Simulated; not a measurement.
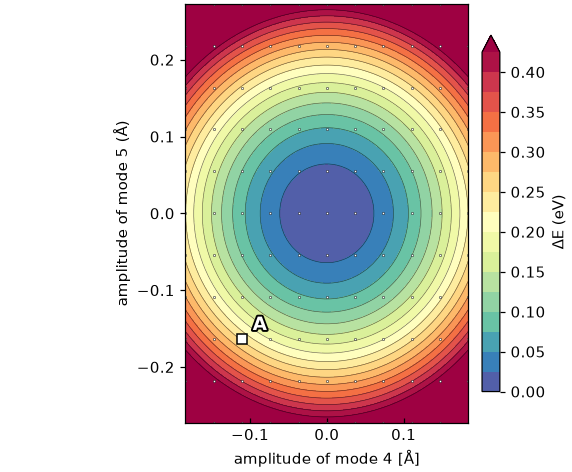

MgO2 (R-3m, No. 166; 6 atoms in the cell). 
- The energy is mapped over two normal modes frozen in (zone-centre modes of the 6-atom cell of this scan, which folds in the wave vector (0, 1/2, 1/2) of the primitive cell).
- The first coordinate is: amplitude of mode 4 (183 cm⁻¹), largest displacement; the second: amplitude of mode 5 (214 cm⁻¹), largest displacement.
- Nothing is relaxed (the cell and all other modes fixed).
- The grid has 11 × 11 points; 36 points were computed and 85 follow by symmetry.
- Points are written as (first, second).
- All energies are given in eV per cell relative to the lowest grid point.
- Level of theory: DFT PBEsol, scalar-relativistic, plane waves, PAW. Settings: cutoff 520 eV, k-mesh 8×8×6 in the order of the run's cell vectors, gaussian smearing 0.05 eV, no spin polarisation.

Drawn: filled contours, dots at the grid points, one colour for all values above the top of the scale, the point A. Between grid points the surface is interpolated.

> Is A at rest? If not, where is it pushed?

A, at (−0.110 Å, −0.164 Å), is not a stationary point. The computed force is 1.5 eV for each Å towards larger values of the first coordinate and 2 eV for each Å towards larger values of the second coordinate.

PAW datasets: the set soft_1.

Time and hardware: the run behind this (6 atoms in its input) took 12 min of wall time on 2 threads of Arm Neoverse N1. The command was `dft run input.yaml --threads 2 --pin off --max-ram 4096MiB --backend cpu --events-out ev --progress --plain --runs-dir out`. The host was shared, and the program was a development build.
